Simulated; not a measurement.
## V_F-H in LiF (Fm-3m), charge 0

One charge state (0) of a complex in LiF (Fm-3m), run in a cell of 54 host atoms with 1 F taken out and 1 H put in.

Program: an electronic-structure code. Level of theory: plane-wave PAW DFT, PBEsol; relaxation and single points of a defect supercell. Results are calculated unless marked as measured.

## 1. Set-up

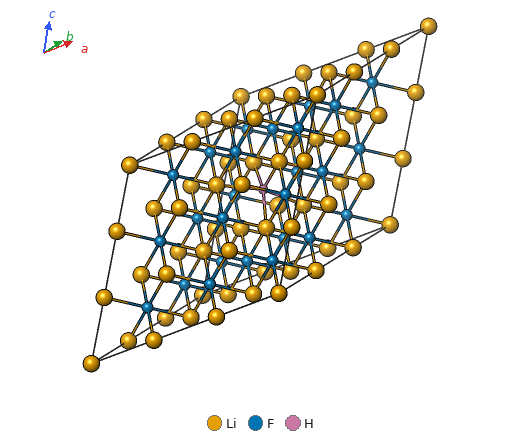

Start, viewed slightly off an axis; lithium orange, fluorine blue, hydrogen pink. Bonds to atoms that aren't drawn are left out. Some periodic images of atoms are drawn too.

The cell holds 54 atoms: 27 Li, 26 F and 1 H. Cell: a = 8.499 Å, b = 8.499 Å, c = 8.499 Å, α = 60.0°, β = 60.0°, γ = 60.0°. It derives from LiF (space group Fm-3m). Nearest the centre at fractional (0.500, 0.500, 0.500): H54 at 0.34 Å, Li28 at 2.00 Å, Li34 at 2.00 Å, Li32 at 2.00 Å, Li44 at 2.00 Å, Li46 at 2.00 Å, Li50 at 2.00 Å, F12 at 2.83 Å.

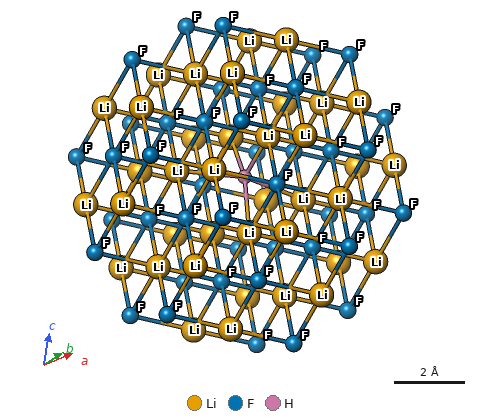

The atoms within 5 Å of the centre.

Screening for the image-charge correction: ε∞ = 2.09, ε0 = 9.46, from a response run on this crystal (DFPT, PBEsol) at that run's own cell.

The cell's shortest repeat is 8.5 Å.

The run is spin-polarised, with the moment locked to 2 μB.

## 2. Geometry, PBEsol

Each atom starts 0.05 Å or so off its site in a random direction: a symmetric start keeps its symmetry, and would miss off-centre moves and Jahn–Teller distortions. Forces are taken at one point at (¼, ¼, ¼). The moment is locked at 2 μB to get this spin state; other moments, where tried, are runs of their own.

Input file q0_M2.relax/input.yaml:

```yaml
crystal:
  lattice:
    - [0.0, 6.00988155, 6.00988155]
    - [6.00988155, 0.0, 6.00988155]
    - [6.00988155, 6.00988155, 0.0]
  atoms:
    - { symbol: Li, position: [0.0, 0.0, 0.0] }
    - { symbol: F, position: [0.16666667, 0.16666667, 0.16666667] }
    - { symbol: Li, position: [0.0, 0.0, 0.33333333] }
    - { symbol: F, position: [0.16666667, 0.16666667, 0.5] }
    - { symbol: Li, position: [0.0, 0.0, 0.66666667] }
    - { symbol: F, position: [0.16666667, 0.16666667, 0.83333333] }
    - { symbol: Li, position: [0.0, 0.33333333, 0.0] }
    - { symbol: F, position: [0.16666667, 0.5, 0.16666667] }
    - { symbol: Li, position: [0.0, 0.33333333, 0.33333333] }
    - { symbol: F, position: [0.16666667, 0.5, 0.5] }
    - { symbol: Li, position: [0.0, 0.33333333, 0.66666667] }
    - { symbol: F, position: [0.16666667, 0.5, 0.83333333] }
    - { symbol: Li, position: [0.0, 0.66666667, 0.0] }
    - { symbol: F, position: [0.16666667, 0.83333333, 0.16666667] }
    - { symbol: Li, position: [0.0, 0.66666667, 0.33333333] }
    - { symbol: F, position: [0.16666667, 0.83333333, 0.5] }
    - { symbol: Li, position: [0.0, 0.66666667, 0.66666667] }
    - { symbol: F, position: [0.16666667, 0.83333333, 0.83333333] }
    - { symbol: Li, position: [0.33333333, 0.0, 0.0] }
    - { symbol: F, position: [0.5, 0.16666667, 0.16666667] }
    - { symbol: Li, position: [0.33333333, 0.0, 0.33333333] }
    - { symbol: F, position: [0.5, 0.16666667, 0.5] }
    - { symbol: Li, position: [0.33333333, 0.0, 0.66666667] }
    - { symbol: F, position: [0.5, 0.16666667, 0.83333333] }
    - { symbol: Li, position: [0.33333333, 0.33333333, 0.0] }
    - { symbol: F, position: [0.5, 0.5, 0.16666667] }
    - { symbol: Li, position: [0.33333333, 0.33333333, 0.33333333] }
    - { symbol: Li, position: [0.33333333, 0.33333333, 0.66666667] }
    - { symbol: F, position: [0.5, 0.5, 0.83333333] }
    - { symbol: Li, position: [0.33333333, 0.66666667, 0.0] }
    - { symbol: F, position: [0.5, 0.83333333, 0.16666667] }
    - { symbol: Li, position: [0.33333333, 0.66666667, 0.33333333] }
    - { symbol: F, position: [0.5, 0.83333333, 0.5] }
    - { symbol: Li, position: [0.33333333, 0.66666667, 0.66666667] }
    - { symbol: F, position: [0.5, 0.83333333, 0.83333333] }
    - { symbol: Li, position: [0.66666667, 0.0, 0.0] }
    - { symbol: F, position: [0.83333333, 0.16666667, 0.16666667] }
    - { symbol: Li, position: [0.66666667, 0.0, 0.33333333] }
    - { symbol: F, position: [0.83333333, 0.16666667, 0.5] }
    - { symbol: Li, position: [0.66666667, 0.0, 0.66666667] }
    - { symbol: F, position: [0.83333333, 0.16666667, 0.83333333] }
    - { symbol: Li, position: [0.66666667, 0.33333333, 0.0] }
    - { symbol: F, position: [0.83333333, 0.5, 0.16666667] }
    - { symbol: Li, position: [0.66666667, 0.33333333, 0.33333333] }
    - { symbol: F, position: [0.83333333, 0.5, 0.5] }
    - { symbol: Li, position: [0.66666667, 0.33333333, 0.66666667] }
    - { symbol: F, position: [0.83333333, 0.5, 0.83333333] }
    - { symbol: Li, position: [0.66666667, 0.66666667, 0.0] }
    - { symbol: F, position: [0.83333333, 0.83333333, 0.16666667] }
    - { symbol: Li, position: [0.66666667, 0.66666667, 0.33333333] }
    - { symbol: F, position: [0.83333333, 0.83333333, 0.5] }
    - { symbol: Li, position: [0.66666667, 0.66666667, 0.66666667] }
    - { symbol: F, position: [0.83333333, 0.83333333, 0.83333333] }
    - { symbol: H, position: [0.527894, 0.472106, 0.527894] }
  host:
    repeats: [3, 3, 3]
    atoms:
      - { symbol: Li, position: [0.0, 0.0, 0.0] }
      - { symbol: F, position: [0.5, 0.5, 0.5] }
basis:
  ecutwfc: 420
  xc_grid: 2
hamiltonian:
  xc: pbesol
  pseudopotentials: { kind: paw, paw: { folder: soft_1 }, xc_functional: pbe }
kpoints:
  mp_grid: { grid: [1, 1, 1], shift: [0.25, 0.25, 0.25] }
magnetization:
  spin_polarized: true
  initial_magnetization: 2
  spin_locking: { lock_magnetization: hard }
scf:
  occupations: { method: fixed }
  max_iter: 100
output:
  forces: true
  charged_corrections:
    epsilon: 2.09
    static_epsilon: 9.46
    defect_position: [0.5, 0.5, 0.5]
relax:
  f_tol: 0.02
  max_steps: 80
  random_displacement: { amplitude: 0.05, seed: 2556 }
checkpoint:
  write: "../q0_M2.relax.run"
  compress: false
  write_wavefunctions: true
  write_every: 100000
```

Launch:

```bash
$ dft run input.yaml --threads 4 --pin off --max-ram 7536MiB --backend cpu --events-out ev --progress --plain --runs-dir out
```

Numbers of over 12 decimals in the logs are rounded to 6 here.

The program printed:

```text
[... repeated set-up lines and file paths are left out, and long positions are rounded to six places ...]
Engine: dft, aarch64-unknown-linux-gnu
Pseudopotentials: kind: paw
Pseudopotential: Li, paw, valence charge 3, recommended cutoff 420 eV (normal), soft_1/Li.paw
Pseudopotential: F, paw, valence charge 7, recommended cutoff 420 eV (normal), soft_1/F.paw
Pseudopotential: H, paw, valence charge 1, recommended cutoff 420 eV (normal), soft_1/H.paw
Functional definition: PBEsol
  exchange = pbesol_x
  correlation = pbesol_c
Crystal: 54 atoms, lattice volume = 434.138 Å³
Basis set: ecut = 420 eV, 8441 PW (Γ), exchange–correlation on 120×120×120 points (8 copies of the dense FFT grid, shifted against one another)
Bands: 187, of which v1, the nominal top of the filled ones, is band 132 counted from 1 (131 counted from 0)
Symmetry: 1 space group operations
k-points: 1
Non-local potential: Li, projectors of the file, l = 0: 3, l = 1: 2, l = 2: 1
Non-local potential: F, projectors of the file, l = 0: 2, l = 1: 2, l = 2: 1
Non-local potential: H, projectors of the file, l = 0: 2, l = 1: 1
PAW form: soft (Blöchl's): semilocal exchange-correlation on the pseudo side does not see the compensation charge
PAW frozen core: F, regenerated for the run's functional, and the local potential with it (the file was generated under x = pbe(κ = 0.804, μ = 0.219515), c = pbe(β = 0.066725))
PAW one-centre angular grid: Li, 110 points (default); XC on 64 Gauss nodes
PAW one-centre angular grid: F, 110 points (default); XC on 64 Gauss nodes
PAW one-centre angular grid: H, 110 points (default); XC on 64 Gauss nodes
Initial density: superposition of atomic densities (chi_scale 0.1, normalization cell, long waves kept (reshape's long-wave potential 0.35 eV rms))
Starting moments: Σ|m| = 2 μB on 54 of 54 sites
Initial wavefunctions: pseudopotential atomic-orbital guess
Functional: x = pbesol(κ = 0.804, μ = 0.123457), c = pbesol(β = 0.046)
SCF iter   1: F=—  HF=-26381.499805 eV  |F-HF|=—  |Δ(HF+E_count)|=         —  Δρ=4.25e-2 (↑3.37e-2 ↓4.25e-2)  dr2=2.19e1  dr2_m=3.58e-1  M=2.000 μB ∫|m|=2.012 μB  β_m=0.30  ethr=3.10e-3  ⟨swp⟩=4.0  Hψ=1183  notcnv=0  defer=102
preconditioner: auto → Resta (q_TF=auto, 2.511 Å⁻¹)  ε∞=3.3  [insulator: Δε(μ)=0.087 eV  Ē_g=14.666 eV  n_scr=112 (ndim 8)  ℏωp=22.4 eV  f_vac=0.000  ε∞_Penn≈3.3]
spin=Collinear: Resta preconditioning applied to the charge; magnetization (m = ρ↑ − ρ↓) channel mixes plain (no charge-response kernel on spin).
SCF iter   2: F=—  HF=-26379.832016 eV  |F-HF|=—  |Δ(HF+E_count)|=    1.67e0  Δρ=2.65e-2 (↑2.08e-2 ↓2.65e-2)  dr2=5.19e0  dr2_m=2.81e-1  M=2.000 μB ∫|m|=2.009 μB  β_m=0.39  ethr=3.10e-3  ⟨swp⟩=2.0  Hψ=480  notcnv=0  defer=102
SCF iter   3: F=—  HF=-26381.066152 eV  |F-HF|=—  |Δ(HF+E_count)|=    1.23e0  Δρ=1.63e-2 (↑1.27e-2 ↓1.63e-2)  dr2=1.79e0  dr2_m=1.58e-1  M=2.000 μB ∫|m|=2.009 μB  β_m=0.57  ethr=1.97e-3  ⟨swp⟩=2.0  Hψ=395  notcnv=0  defer=105
SCF iter   4: F=—  HF=-26381.681148 eV  |F-HF|=—  |Δ(HF+E_count)|=   6.15e-1  Δρ=5.68e-3 (↑5.68e-3 ↓5.67e-3)  dr2=3.47e-1  dr2_m=2.24e-2  M=2.000 μB ∫|m|=2.013 μB  β_m=0.60  ethr=6.76e-4  ⟨swp⟩=2.5  Hψ=425  notcnv=0  defer=105
SCF iter   5: F=—  HF=-26381.745680 eV  |F-HF|=—  |Δ(HF+E_count)|=   6.45e-2  Δρ=1.64e-3 (↑1.64e-3 ↓1.42e-3)  dr2=2.41e-2  dr2_m=2.33e-3  M=2.000 μB ∫|m|=2.019 μB  β_m=0.74  ethr=1.31e-4  ⟨swp⟩=2.5  Hψ=574  notcnv=0  defer=106
SCF iter   6: F=—  HF=-26381.759690 eV  |F-HF|=—  |Δ(HF+E_count)|=   1.40e-2  Δρ=8.12e-4 (↑8.12e-4 ↓8.01e-4)  dr2=7.44e-3  dr2_m=3.11e-4  M=2.000 μB ∫|m|=2.016 μB  β_m=0.74  ethr=9.12e-6  ⟨swp⟩=2.5  Hψ=553  notcnv=0  defer=106
SCF iter   7: F=—  HF=-26381.760829 eV  |F-HF|=—  |Δ(HF+E_count)|=   1.14e-3  Δρ=3.21e-4 (↑2.12e-4 ↓3.21e-4)  dr2=9.48e-4  dr2_m=6.80e-5  M=2.000 μB ∫|m|=2.015 μB  β_m=0.75  ethr=2.82e-6  ⟨swp⟩=2.0  Hψ=539  notcnv=0  defer=106
SCF iter   8: F=—  HF=-26381.760908 eV  |F-HF|=—  |Δ(HF+E_count)|=   7.86e-5  Δρ=1.08e-4 (↑8.28e-5 ↓1.08e-4)  dr2=1.39e-4  dr2_m=1.19e-5  M=2.000 μB ∫|m|=2.014 μB  β_m=0.87  ethr=3.59e-7  ⟨swp⟩=2.0  Hψ=485  notcnv=0  defer=106
SCF iter   9: F=—  HF=-26381.760964 eV  |F-HF|=—  |Δ(HF+E_count)|=   5.64e-5  Δρ=5.99e-5 (↑5.99e-5 ↓5.12e-5)  dr2=4.07e-5  dr2_m=2.26e-6  M=2.000 μB ∫|m|=2.014 μB  β_m=0.81  ethr=5.25e-8  ⟨swp⟩=2.0  Hψ=468  notcnv=0  defer=106
SCF iter  10: F=—  HF=-26381.760963 eV  |F-HF|=—  |Δ(HF+E_count)|=   1.29e-6  Δρ=2.53e-5 (↑2.48e-5 ↓2.53e-5)  dr2=1.16e-5  dr2_m=8.35e-7  M=2.000 μB ∫|m|=2.014 μB  β_m=0.90  ethr=1.54e-8  ⟨swp⟩=2.0  Hψ=481  notcnv=0  defer=106
SCF iter  11: F=-26381.760964 eV  HF=-26381.760964 eV  |F-HF|=5.98e-7  |Δ(HF+E_count)|=   1.79e-6  Δρ=1.41e-5 (↑1.37e-5 ↓1.41e-5)  dr2=1.78e-6  dr2_m=1.37e-7  M=2.000 μB ∫|m|=2.014 μB  ethr=3.79e-9  ⟨swp⟩=3.5  Hψ=805  notcnv=0
SCF 1 converged in 11 iterations: F = -26381.760964 eV  dr2 = 1.78e-6
  greatest PAW one-centre occupation: 1.000 electrons in one spin orbital (limit 2), on the Li atom at site 45 (counted from 0), in its partial waves of l = 0
relax step   1: F+E_penalty+E_count = -26381.76096384 eV  Δ(F+E_penalty+E_count) = +0.000e0 eV  max|allowed force component| = 1.620e0 eV/Å  Δτ_max = 0.0000 Å  (11 SCF iters, dr2 threshold 1.00e-5 eV, accepted)
[... the SCF cycles and remarks between the steps are left out from here to the last step ...]
relax step   2: F+E_penalty+E_count = -26382.55551709 eV  Δ(F+E_penalty+E_count) = -7.946e-1 eV  max|allowed force component| = 1.017e0 eV/Å  Δτ_max = 0.1944 Å  (6 SCF iters, dr2 threshold 1.00e-4 eV, accepted)
relax step   3: F+E_penalty+E_count = -26383.02289225 eV  Δ(F+E_penalty+E_count) = -4.674e-1 eV  max|allowed force component| = 6.323e-1 eV/Å  Δτ_max = 0.1951 Å  (6 SCF iters, dr2 threshold 6.46e-5 eV, accepted)
relax step   4: F+E_penalty+E_count = -26383.27905914 eV  Δ(F+E_penalty+E_count) = -2.562e-1 eV  max|allowed force component| = 3.966e-1 eV/Å  Δτ_max = 0.1967 Å  (6 SCF iters, dr2 threshold 1.00e-4 eV, accepted)
relax step   5: F+E_penalty+E_count = -26383.42745295 eV  Δ(F+E_penalty+E_count) = -1.484e-1 eV  max|allowed force component| = 4.146e-1 eV/Å  Δτ_max = 0.1919 Å  (6 SCF iters, dr2 threshold 6.08e-5 eV, accepted)
relax step   6: F+E_penalty+E_count = -26383.58067671 eV  Δ(F+E_penalty+E_count) = -1.532e-1 eV  max|allowed force component| = 3.960e-1 eV/Å  Δτ_max = 0.1968 Å  (6 SCF iters, dr2 threshold 6.76e-5 eV, accepted)
relax step   7: F+E_penalty+E_count = -26383.74531704 eV  Δ(F+E_penalty+E_count) = -1.646e-1 eV  max|allowed force component| = 4.018e-1 eV/Å  Δτ_max = 0.1961 Å  (6 SCF iters, dr2 threshold 1.00e-4 eV, accepted)
relax step   8: F+E_penalty+E_count = -26383.90720092 eV  Δ(F+E_penalty+E_count) = -1.619e-1 eV  max|allowed force component| = 3.311e-1 eV/Å  Δτ_max = 0.1958 Å  (6 SCF iters, dr2 threshold 1.00e-4 eV, accepted)
relax step   9: F+E_penalty+E_count = -26384.04346427 eV  Δ(F+E_penalty+E_count) = -1.363e-1 eV  max|allowed force component| = 2.364e-1 eV/Å  Δτ_max = 0.1954 Å  (6 SCF iters, dr2 threshold 7.44e-5 eV, accepted)
relax step  10: F+E_penalty+E_count = -26384.13732802 eV  Δ(F+E_penalty+E_count) = -9.386e-2 eV  max|allowed force component| = 1.440e-1 eV/Å  Δτ_max = 0.2000 Å  (6 SCF iters, dr2 threshold 2.85e-5 eV, accepted)
relax step  11: F+E_penalty+E_count = -26384.16666242 eV  Δ(F+E_penalty+E_count) = -2.933e-2 eV  max|allowed force component| = 6.635e-2 eV/Å  Δτ_max = 0.1468 Å  (6 SCF iters, dr2 threshold 7.70e-6 eV, accepted)
relax step  12: F+E_penalty+E_count = -26384.16933281 eV  Δ(F+E_penalty+E_count) = -2.670e-3 eV  max|allowed force component| = 1.386e-2 eV/Å  Δτ_max = 0.0324 Å  (6 SCF iters, dr2 threshold 9.34e-7 eV, accepted)
iter 1 solved again at ethr=8.63e-11 eV; its pass at ethr=3.10e-3 eV (dr2=2.28e-7 eV) is discarded
SCF iter   1: F=—  HF=-26384.169333 eV  |F-HF|=—  |Δ(HF+E_count)|=         —  Δρ=5.07e-6 (↑4.03e-6 ↓5.07e-6)  dr2=2.27e-7  dr2_m=6.61e-9  M=2.000 μB ∫|m|=2.038 μB  β_m=0.30  ethr=8.63e-11  ⟨swp⟩=1.0  Hψ=872  notcnv=0  defer=96
iter 2 did not close the SCF: its close was put off for a magnetic moment that had not settled (scf_convergence_deferred on its scf_iter line)
SCF iter   2: F=-26384.169333 eV  HF=-26384.169333 eV  |F-HF|=1.60e-9  |Δ(HF+E_count)|=   2.42e-8  Δρ=2.44e-6 (↑1.89e-6 ↓2.44e-6)  dr2=6.38e-8  dr2_m=3.23e-9  M=2.000 μB ∫|m|=2.038 μB  β_m=0.43  ethr=3.79e-11  ⟨swp⟩=1.0  Hψ=819  notcnv=0
SCF iter   3: F=-26384.169333 eV  HF=-26384.169333 eV  |F-HF|=3.52e-9  |Δ(HF+E_count)|=   1.06e-8  Δρ=9.74e-7 (↑9.00e-7 ↓9.74e-7)  dr2=1.53e-8  dr2_m=7.71e-10  M=2.000 μB ∫|m|=2.038 μB  ethr=2.42e-11  ⟨swp⟩=1.0  Hψ=819  notcnv=0
SCF 13 converged in 3 iterations: F = -26384.169333 eV  dr2 = 1.53e-8
relax step  13: F+E_penalty+E_count = -26384.16933292 eV  Δ(F+E_penalty+E_count) = -1.012e-7 eV  max|allowed force component| = 1.389e-2 eV/Å  Δτ_max = 0.0000 Å  (3 SCF iters, accepted)
NSCF: frozen V_eff on 1 k-points
the band table was solved once a step of the walk had ended and its energy, with any forces and stress, was formed, with the checks that follow a solve (1758 applications of the Hamiltonian). They found nothing against the state; [...]
SCF converged after 3 iterations
Magnetization: 2.0000 μB (133.0000 up, 131.0000 down)
Absolute magnetization: 2.0373 μB (∫|ρ↑−ρ↓|, with the PAW one-centre terms)
Spin contamination: 0.0023 ħ² per cell (⟨S²⟩ above its minimum at these occupations)
Per-site moments (μB) at R_I (Å): [(9.229922400341237e-5, 0.824471), (0.000101384, 0.819087), (0.00072383, 0.821624), [... 51 left out ...]
Free energy (F): -26384.169333 eV
Harris-Foulkes:  -26384.169333 eV  (|F-HF|=3.52e-9)
Internal energy: -26384.169333 eV  (E = F + TS)
E sigma→0 (E₀):  -26384.169333 eV
Fermi energy:    6.760180 (↑ 7.327769, ↓ 0.851314) eV
--- Per-component energies (eV) ---
  E_band       = -3136.331266
  E_kinetic    = 5643.920231
  E_local      = -17543.211447  (includes V_loc(G=0)·N_el)
  E_nonlocal   = 1754.145118
  E_hartree    = 6129.305537
  E_xc         = -2250.981262
  E_vxc        = -2908.291937  (∫ρ·V_xc dr)
  E_paw        = -5767.202388  (= ΣΔE_a)
  E_vpaw       = -2341.529269  (= ΣTr[D̂ρ^β])
  E_aug_tail   = 0.024810  (compensation charges beyond the density's cutoff)
  E_ewald      = -14351.273442
  E_core_change = 1.103509  (= ΣΔE_core)
  E_smearing   = -0.000000  (= −TS)
  E_closure    = -0.000000  (closes the sum)
  Σ components = -26384.169333   (vs F -26384.169333, Δ=0.00e0)
--- Forces (eV/Å), atoms counted from 1 ---
  atom   1  Li    -0.00127862    -0.00096727    -0.00124406
  atom   2  F      0.00268305     0.00322886     0.00260178
  [... 7 atoms left out ...]
  atom  10  F      0.00037010    -0.00081194    -0.00134765
  [... 13 atoms left out ...]
  atom  24  F     -0.00083792     0.00254608    -0.00500118
  [... 3 atoms left out ...]
  atom  28  Li     0.00163402     0.00207665     0.00139119
  [... 2 atoms left out ...]
  atom  31  F     -0.00075669    -0.00472439     0.00215997
  atom  32  Li     0.00210466     0.00128336     0.00234679
  [... 1 atom left out ...]
  atom  34  Li     0.01388620    -0.01278322    -0.01283377
  [... 9 atoms left out ...]
  atom  44  Li     0.00149785     0.00186629     0.00171681
  [... 1 atom left out ...]
  atom  46  Li    -0.01197367     0.01245888    -0.01231531
  [... 3 atoms left out ...]
  atom  50  Li    -0.01266138    -0.01270134     0.01380472
  [... 3 atoms left out ...]
  atom  54  H     -0.00065155    -0.00260792    -0.00151597
  max |Σ_I F_I| component: 5.80e-5 eV/Å
--- Band table (eV) ---
  k-point 0 ↑: bands = ["-39.4229", "-39.4051", "-39.3958", "-39.3953", [... 179 left out ...] "18.2097", "18.7128", "18.8167", "18.8207"]
  k-point 0 ↓: bands = ["-39.3977", "-39.3702", "-39.3603", "-39.3599", [... 179 left out ...] "18.3843", "18.8512", "19.0788", "19.0807"]
--- Relaxed structure (13 steps of the walk, 13 accepted, 0 SCFs on fresh bases) ---
  F+E_penalty+E_count = -26384.16933292 eV   max|allowed force component| = 1.389e-2 eV/Å
  atoms:
    - { symbol: Li, position: [-0.001510, -0.001905, -0.001679] }
    - { symbol: F, position: [0.164717, 0.164290, 0.164517] }
    [... 7 atoms left out ...]
    - { symbol: F, position: [0.164196, 0.498511, 0.498727] }
    [... 13 atoms left out ...]
    - { symbol: F, position: [0.498575, 0.162888, 0.833354] }
    [... 3 atoms left out ...]
    - { symbol: Li, position: [0.328820, 0.328426, 0.666098] }
    [... 2 atoms left out ...]
    - { symbol: F, position: [0.498571, 0.833113, 0.163141] }
    - { symbol: Li, position: [0.328835, 0.665840, 0.328661] }
    [... 1 atom left out ...]
    - { symbol: Li, position: [0.321263, 0.670036, 0.670308] }
    [... 9 atoms left out ...]
    - { symbol: Li, position: [0.666303, 0.328399, 0.328620] }
    [... 1 atom left out ...]
    - { symbol: Li, position: [0.670609, 0.320473, 0.670362] }
    [... 3 atoms left out ...]
    - { symbol: Li, position: [0.670543, 0.670045, 0.320943] }
    [... 3 atoms left out ...]
    - { symbol: H, position: [0.592788, 0.591574, 0.592277] }
```

Elapsed: 66 s, on 4 threads of Arm Neoverse V2, shared host; peak memory 1.2 GiB.

(Part 1 of 2 ends here.)

[Logs are printed without paths, hosts, clocks, repeated set-up lines and the standing remarks that a program may print on its own settings, such as how far it seeks lower states.]

[Hosts, paths, dates, database ids (printed as entryN), source tags and the programs' standing remarks are cut or masked in the printed files.]

[A defect's name tells the site on which it was built; relaxed atoms can leave that site.]

[For some hosts the program warned that the k-mesh of the response run may be too coarse for force constants and the static dielectric constant; such warnings are not shown here.]
